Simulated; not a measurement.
## Single-point calculation, with input and output: InSe

- system: InSe (P1, 8 atoms in the cell)
- method: DFT PBEsol, scalar-relativistic, plane waves, PAW, no spin polarisation

The structure derives from an entry of the Crystallography Open Database. It belongs to a series of runs on one base structure; here: all atoms moved at random (sigma 0.1 A a component), cell strained at random (sigma 0.03).

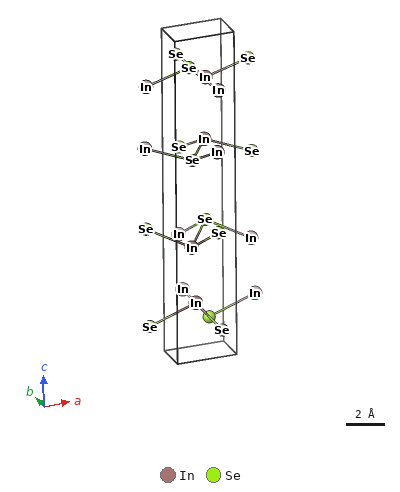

*The structure as given in the input (ball-and-stick view of the cell of the calculation, set on other vectors, seen slightly off an axis; neighbours outside the cell are drawn fainter). An atom can appear more than once, as a periodic image.*

## Summary

| quantity | value |
| --- | --- |
| outcome | converged |
| space group (tolerance 0.01 Å) | P1 (1) |
| electrons treated | 116 |
| free energy | −43798.0907 eV |
| Fermi energy | 7.114 eV |
| gap on the k-point mesh | none (metallic) |
| pressure | 8.64 GPa |
| largest force (length of the vector) | 8.514 eV/Å |
| hardware | 2 threads of Arm Neoverse V2, 24 GiB of memory available, shared host |
| wall time | 5.5 min (CPU time 11 min) |
| peak memory | 2.9 GiB |

## Input
```yaml
crystal:
  lattice:
    - [3.9868996945, -0.0828537317, -0.0916761186]
    - [-2.0652032837, 3.5921560589, -0.0128187366]
    - [-0.3832289299, -0.2831325325, 17.3254196215]
  atoms:
    - { symbol: In, position: [0.2528121842, 0.6476676225, 0.1637662824] }
    - { symbol: In, position: [0.6519492313, 0.2904891514, 0.6497545919] }
    - { symbol: In, position: [0.3547347003, 0.6829122076, 0.3383310738] }
    - { symbol: In, position: [0.6590710742, 0.3192302805, 0.841794166] }
    - { symbol: Se, position: [0.3634632723, 0.7105698799, 0.6092602138] }
    - { symbol: Se, position: [0.6997257906, 0.3768880278, 0.1004694588] }
    - { symbol: Se, position: [0.3620695529, 0.6715342048, 0.8963245785] }
    - { symbol: Se, position: [0.6561741943, 0.3007086255, 0.4002996349] }
basis:
  ecutwfc: 420
kpoints:
  mp_grid: { grid: [12, 12, 4] }
hamiltonian:
  xc: pbesol
scf:
  occupations: { method: gaussian, width: 0.15 }
output:
  forces: true
  stress: true
  eigenvalues: true
  write_density: true
  write_potential: true
  elf: true
  volumetric_format: npy
```

Run as:
```bash
dft run input.yaml --threads 2 --pin off --max-ram 5120MiB --backend cpu --events-out ev --progress --plain --runs-dir out
```

## Log
```
Engine: dft, aarch64-unknown-linux-gnu
Pseudopotentials: kind: paw
Pseudopotential: In, paw, valence charge 13, recommended cutoff 420 eV (normal), In.paw
Pseudopotential: Se, paw, valence charge 16, recommended cutoff 420 eV (normal), Se.paw
Functional definition: PBEsol
  exchange = pbesol_x
  correlation = pbesol_c
Crystal: 8 atoms, lattice volume = 244.968 Å³
Basis set: ecut = 420 eV, 4789 PW (Γ), exchange–correlation on 54×60×240 points (8 copies of the dense FFT grid, shifted against one another)
Bands: 70, of which v1, the nominal top of the filled ones, is band 58 counted from 1 (57 counted from 0)
Symmetry: 1 space group operations
Space group: P1 (ITA 1), of the structure as read, at distance tolerance 6.3e-5 Å
k-points: 292 of 576 (time reversal used)
Non-local potential: In, projectors of the file, l = 0: 2, l = 1: 2, l = 2: 2, l = 3: 2
Non-local potential: Se, projectors of the file, l = 0: 2, l = 1: 2, l = 2: 3, l = 3: 1
PAW form: soft (Blöchl's): semilocal exchange-correlation on the pseudo side does not see the compensation charge
PAW frozen core: In, regenerated for the run's functional, and the local potential with it (the file was generated under x = pbe(κ = 0.804, μ = 0.2195149727645171), c = pbe(β = 0.06672455060314922))
PAW frozen core: Se, regenerated for the run's functional, and the local potential with it (the file was generated under x = pbe(κ = 0.804, μ = 0.2195149727645171), c = pbe(β = 0.06672455060314922))
PAW one-centre angular grid: In, 590 points (default); XC on 64 Gauss nodes
PAW one-centre angular grid: Se, 590 points (default); XC on 64 Gauss nodes
Initial density: superposition of atomic densities (neutral atoms: chi_scale 0, normalization atom), corrected by the library's trained network
Initial wavefunctions: pseudopotential atomic-orbital guess
Functional: x = pbesol(κ = 0.804, μ = 0.12345679012345678), c = pbesol(β = 0.046)
SCF iter   1: F=—  HF=-43798.122983 eV  |F-HF|=—  |Δ(HF+E_count)|=         —  Δρ=4.67e-3  dr2=1.62e-1  ethr=1.77e-3  ⟨swp⟩=6.3  Hψ=81369  notcnv=0
preconditioner: auto → LDOS  [insulator: Δε(μ)=0.196 eV  Ē_g=14.151 eV  σ=0.150 eV  W_gap=0.64  n_scr=66 (ndim 8)  ℏωp=20.7 eV  f_vac=0.153  D(μ)=0.42/eV (n_scr^D=2)  ε∞_Penn≈3.1  β→1.0]
SCF iter   2: F=—  HF=-43798.247021 eV  |F-HF|=—  |Δ(HF+E_count)|=   1.24e-1  Δρ=7.22e-3  dr2=8.16e-1  ethr=1.39e-4  ⟨swp⟩=2.6  Hψ=42344  notcnv=0  defer=1985
SCF iter   3: F=—  HF=-43798.099518 eV  |F-HF|=—  |Δ(HF+E_count)|=   1.48e-1  Δρ=1.82e-3  dr2=4.39e-2  ethr=1.39e-4  ⟨swp⟩=2.9  Hψ=32507  notcnv=0  defer=1982
SCF iter   4: F=—  HF=-43798.090796 eV  |F-HF|=—  |Δ(HF+E_count)|=   8.72e-3  Δρ=2.59e-4  dr2=6.44e-4  ethr=3.78e-5  ⟨swp⟩=2.0  Hψ=32807  notcnv=0  defer=606
SCF iter   5: F=—  HF=-43798.090768 eV  |F-HF|=—  |Δ(HF+E_count)|=   2.78e-5  Δρ=1.57e-4  dr2=5.64e-4  ethr=5.55e-7  ⟨swp⟩=2.1  Hψ=29763  notcnv=0  defer=606
SCF iter   6: F=—  HF=-43798.090710 eV  |F-HF|=—  |Δ(HF+E_count)|=   5.83e-5  Δρ=6.06e-5  dr2=2.89e-5  ethr=4.86e-7  ⟨swp⟩=2.0  Hψ=20429  notcnv=0  defer=606
SCF iter   7: F=—  HF=-43798.090735 eV  |F-HF|=—  |Δ(HF+E_count)|=   2.46e-5  Δρ=1.81e-5  dr2=1.73e-6  ethr=2.49e-8  ⟨swp⟩=2.0  Hψ=28234  notcnv=0  defer=611
SCF iter   8: F=—  HF=-43798.090735 eV  |F-HF|=—  |Δ(HF+E_count)|=   3.02e-7  Δρ=5.73e-6  dr2=2.01e-7  ethr=1.49e-9  ⟨swp⟩=2.0  Hψ=29392  notcnv=0  defer=611
SCF iter   9: F=-43798.090735 eV  HF=-43798.090735 eV  |F-HF|=3.49e-9  |Δ(HF+E_count)|=   5.22e-8  Δρ=1.52e-6  dr2=1.21e-8  ethr=8.62e-11  ⟨swp⟩=14.0  Hψ=146225  notcnv=0
SCF 1 converged in 9 iterations: F = -43798.090735 eV  dr2 = 1.21e-8
  greatest PAW one-centre occupation: 1.000 electrons in one spin orbital (limit 2), on the Se atom at site 5 (counted from 0), in its partial waves of l = 2
```

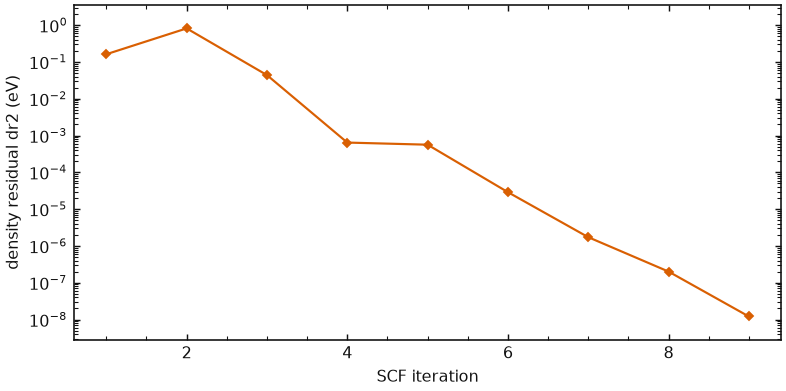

*Convergence of the self-consistent field: density residual dr2 against the SCF iteration.*

The residual comes down, with one marked jump up, by a factor of about 5, at step 2.

```
SCF converged after 9 iterations
Free energy (F): -43798.090735 eV
Harris-Foulkes:  -43798.090735 eV  (|F-HF|=3.49e-9)
Internal energy: -43798.084888 eV  (E = F + TS)
E sigma→0 (E₀):  -43798.087812 eV
Entropy (-TS):   -0.005847 eV (-0.731 meV/atom)
Fermi energy:    7.114321 eV
--- Per-component energies (eV) ---
  E_band       = -1925.794156
  E_kinetic    = 1459.488619
  E_local      = -16987.285860  (includes V_loc(G=0)·N_el)
  E_nonlocal   = -897.953204
  E_hartree    = 7815.782690
  E_xc         = -1271.159176
  E_vxc        = -796.678896  (∫ρ·V_xc dr)
  E_paw        = -23805.167040  (= ΣΔE_a)
  E_vpaw       = -334.930139  (= ΣTr[D̂ρ^β])
  E_aug_tail   = -0.002275  (compensation charges beyond the density's cutoff)
  E_ewald      = -10116.766055
  E_core_change = 4.977412  (= ΣΔE_core)
  E_smearing   = -0.005847  (= −TS)
  E_closure    = -0.000000  (closes the sum)
  Σ components = -43798.090735   (vs F -43798.090735, Δ=0.00e0)
--- Forces (eV/Å), atoms counted from 1 ---
  atom   1  In     6.21324110     3.45245889     4.68732415
  atom   2  In    -0.28363902     6.26308245     4.47545440
  atom   3  In    -0.12498494    -1.60505235    -2.11796725
  atom   4  In     0.13212358     0.05016773    -2.79050421
  atom   5  Se     0.22834046    -6.35942921    -3.45240254
  atom   6  Se    -6.20529815    -3.57850341    -3.94187695
  atom   7  Se    -0.07428837     0.05039115     1.76518765
  atom   8  Se     0.11447718     1.72687072     1.37471837
  max |Σ_I F_I| component: 6.64e-5 eV/Å
--- Stress (GPa, compression-positive) ---
        9.299124       3.204681       4.282279
        3.204681      14.633580       6.848173
        4.282279       6.848173       1.978675
  P = ⅓ Tr σ = 8.6371 GPa (86.371 kbar)
--- Band table (eV; the first three rows and the last of 292) ---
  k-point 0: bands = ["-41.3742", "-41.3518", "-41.2664", "-41.2007", "-41.1875", "-41.1334", "-41.1268", "-41.0825", "-41.0565", "-41.0487", "-41.0401", "-41.0205", "-40.9920", "-40.9524", "-40.9510", "-40.9230", "-40.9199", "-40.8834", "-40.8683", "-40.8505", "-9.4618", "-9.2180", "-8.4560", "-8.3393", "-8.3349", "-8.2279", "-8.2005", "-8.1868", "-8.1098", "-8.0566", "-8.0394", "-8.0094", "-7.9690", "-7.9376", "-7.8843", "-7.8762", "-7.8061", "-7.7849", "-7.5738", "-7.5667", "-6.9641", "-6.8672", "-6.7354", "-6.5352", "0.9146", "1.7191", "2.5950", "3.2987", "3.8307", "4.5201", "4.6954", "4.7876", "5.0461", "5.1767", "5.2730", "5.4542", "5.5753", "6.4819", "6.8264", "7.3497", "8.2552", "8.6318", "10.2230", "10.2759", "10.9524", "11.2585", "11.5406", "11.6585", "11.8455", "12.0101"]
  k-point 1: bands = ["-41.3742", "-41.3518", "-41.2664", "-41.2007", "-41.1875", "-41.1334", "-41.1268", "-41.0825", "-41.0565", "-41.0487", "-41.0401", "-41.0205", "-40.9920", "-40.9524", "-40.9510", "-40.9230", "-40.9199", "-40.8834", "-40.8683", "-40.8505", "-9.4618", "-9.2180", "-8.4560", "-8.3393", "-8.3349", "-8.2279", "-8.2005", "-8.1868", "-8.1098", "-8.0566", "-8.0394", "-8.0094", "-7.9690", "-7.9376", "-7.8843", "-7.8762", "-7.8061", "-7.7849", "-7.5738", "-7.5667", "-6.9625", "-6.8709", "-6.7324", "-6.5360", "0.9217", "1.6853", "2.6844", "3.2198", "3.8289", "4.5198", "4.6949", "4.7876", "5.0460", "5.1767", "5.2727", "5.4544", "5.6742", "6.3043", "6.9307", "7.3440", "8.2754", "8.6095", "10.2252", "10.2734", "10.9520", "11.2564", "11.5441", "11.6601", "11.8572", "12.0036"]
  k-point 2: bands = ["-41.3742", "-41.3518", "-41.2664", "-41.2007", "-41.1875", "-41.1334", "-41.1268", "-41.0825", "-41.0565", "-41.0487", "-41.0401", "-41.0205", "-40.9920", "-40.9524", "-40.9510", "-40.9230", "-40.9199", "-40.8834", "-40.8683", "-40.8505", "-9.4618", "-9.2180", "-8.4560", "-8.3393", "-8.3349", "-8.2279", "-8.2005", "-8.1868", "-8.1098", "-8.0566", "-8.0394", "-8.0094", "-7.9690", "-7.9376", "-7.8843", "-7.8762", "-7.8061", "-7.7849", "-7.5738", "-7.5666", "-6.9608", "-6.8746", "-6.7296", "-6.5368", "0.9290", "1.6540", "2.8053", "3.1071", "3.8274", "4.5196", "4.6944", "4.7876", "5.0459", "5.1767", "5.2726", "5.4546", "5.8349", "6.0991", "7.0012", "7.3371", "8.2992", "8.5838", "10.2276", "10.2706", "10.9517", "11.2544", "11.5475", "11.6617", "11.8726", "11.9944"]
  k-point 291: bands = ["-41.3742", "-41.3520", "-41.2665", "-41.2007", "-41.1873", "-41.1332", "-41.1268", "-41.0826", "-41.0564", "-41.0488", "-41.0399", "-41.0204", "-40.9920", "-40.9523", "-40.9509", "-40.9230", "-40.9198", "-40.8835", "-40.8683", "-40.8504", "-9.4307", "-9.2672", "-8.5379", "-8.4652", "-8.3260", "-8.2470", "-8.2350", "-8.1669", "-8.1388", "-8.0925", "-8.0669", "-8.0301", "-8.0075", "-7.9347", "-7.8730", "-7.7881", "-7.7091", "-7.6287", "-7.5682", "-7.5391", "-6.0479", "-5.8567", "-5.6834", "-5.6018", "-0.2196", "0.0779", "0.2195", "0.6861", "3.1279", "3.2515", "3.5663", "3.8684", "3.9516", "4.0768", "4.3384", "4.4477", "5.4711", "6.1893", "7.6872", "7.8134", "8.0859", "8.5283", "9.5878", "9.8052", "10.3401", "11.1495", "12.2559", "12.8380", "13.0772", "13.5344"]
```

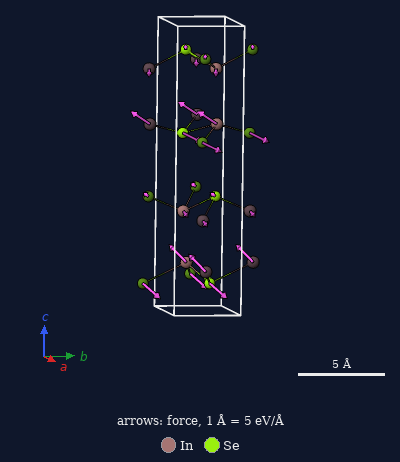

*Forces on the atoms as pink arrows (ball-and-stick view of the cell of the calculation, set on other vectors, seen slightly off an axis; neighbours outside the cell are drawn fainter).*

The largest act on In1 (8.51 eV/Å); Se6 (8.18 eV/Å); In2 (7.70 eV/Å); Se5 (7.24 eV/Å), among others. Atoms are counted from 1 in the order of the input and aren't labelled in the picture. The geometry is not a stationary point of this energy.

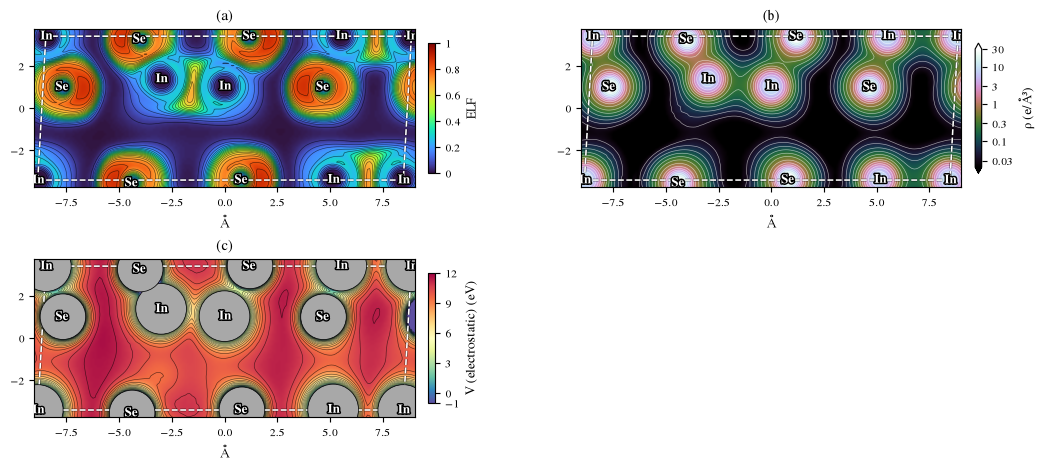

*(a) ELF; (b) valence pseudo-density; (c) electrostatic potential (local pseudopotential plus Hartree) felt by an electron on the (11̄0) plane of the conventional cell. Grey discs, where drawn, cover atomic cores.*

Atoms in the plane: In and Se. In–Se (2.13 Å): the density is about 0.92 e/Å³ at the midpoint; the ELF is about 0.45 at the midpoint. Away from the nuclei the density in this plane falls to 0.005 e/Å³ at its lowest. Outside the cores the potential energy rises away from the atoms and is highest about 2.2 Å from the nearest atoms; outside the discs it spans about 13 eV, and its zero is arbitrary. The fields are those of the smooth PAW valence density.
